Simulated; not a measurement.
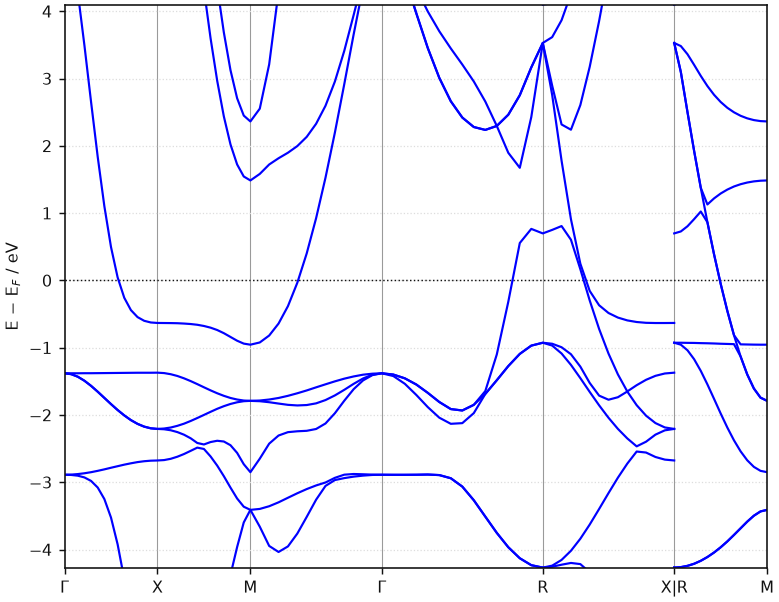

Band structure. Energies are counted from the Fermi level.

Calculation on GaNi, space group Pm-3m (No. 221), 2 atoms in the cell.

Method: DFT r2SCAN, scalar-relativistic, plane waves, PAW, no spin polarisation, 18×18×18 k mesh.

Is there a gap at the Fermi level?

Answer. A metal: 2 bands cross the Fermi level along this path.

On which lines of the path do bands cross the Fermi level?

Answer. Bands cross the Fermi level on Γ–X, M–Γ, Γ–R, R–X and R–M, and not on X–M.

The run has no spin polarisation, so a magnetic state may lie lower. The cell is at −7 GPa in this functional.

The r2SCAN single point behind this took 26 s (wall time) on one thread of Intel Xeon 6975P-C (Granite Rapids). Shared host; development build.
